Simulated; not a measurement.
# Electron bands of BP by LDA and HSE06

BP in the cubic space group F4̄3m; a = 4.538 Å. The same cell and path were run with LDA and HSE06. Each set has its zero at its own valence-band top.

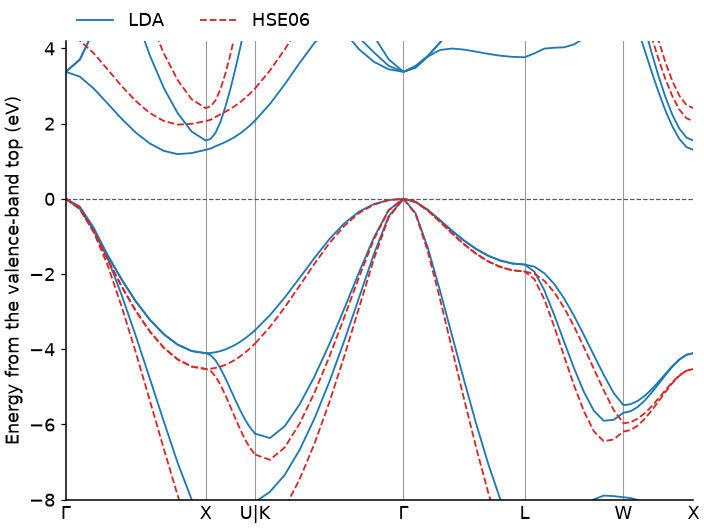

| functional | gap on the path (eV) | smallest vertical gap (eV) | valence top | conduction bottom |
| --- | --- | --- | --- | --- |
| LDA | 1.19 | 3.38 | Γ | between X and Γ (about 20 % of the way from X) |
| HSE06 | 1.97 | 4.34 | Γ | between X and Γ (about 20 % of the way from X) |

HSE06 gives the widest gap on this path, 1.97 eV, and LDA the narrowest, 1.19 eV: 0.78 eV apart. Both band edges stay at the same points.

Values given without a source come from calculations.

Measured cost of the runs behind these results (SCF and bands, BP, 2 atoms, cutoff 420 eV), all on 12 threads of Arm Neoverse V2, shared host:

| level | k-mesh | wall time |
| --- | --- | --- |
| LDA | 8×8×8 | 1.2 s |
| HSE06 | 6×6×6 | 45 s |
